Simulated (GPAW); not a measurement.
# X-ray absorption near the O K edge of HfO₂: what the core hole does

HfO₂ in the cubic space group Fm3̄m, with a = 5.115 Å. The nearest neighbours of the O atom in question are four Hf at 2.21 Å and six O at 2.56 Å. The O K edge was computed with PBE in GPAW, from dipole transitions into the empty bands. The lines are broadened by a Gaussian of 0.9 eV full width that widens to 3.5 eV at 25 eV.

Both curves are for the same site and scaled to the same mean over the first 20 eV, so a change of the whole doesn't show. Each counts energy from its own lowest empty level.

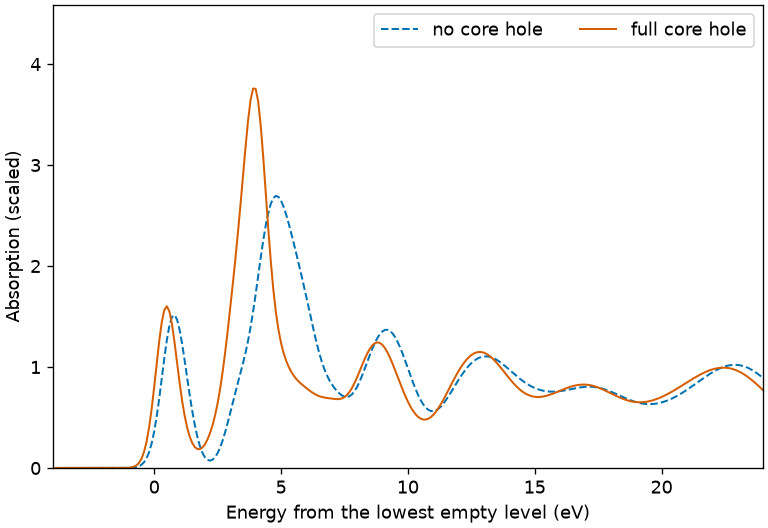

With the hole, the first 6 eV of the scaled curve hold 13 % more weight than without it. Point by point the curves differ by up to 60 % of the greatest height. With holes 7.2 Å apart the shape may not be converged with the size of the cell. Pure HfO₂ takes this form only at high temperature.

Measured cost of the runs behind these results (GPAW, PBE, HfO2, cutoff 500 eV), all on 4 MPI ranks of Arm Neoverse V1, shared host:

| run | atoms | k-mesh | spectrum's k-mesh | empty bands | core hole | wall time |
| --- | --- | --- | --- | --- | --- | --- |
| SCF | 3 | 8×8×8 | – | – | – | 5.7 s |
| core-level spectrum | 3 | 8×8×8 | 8×8×8 | 28 | – | 20 s |
| core-level spectrum | 24 | 3×3×3 | 4×4×4 | 202 | FCH | 9.4 min |
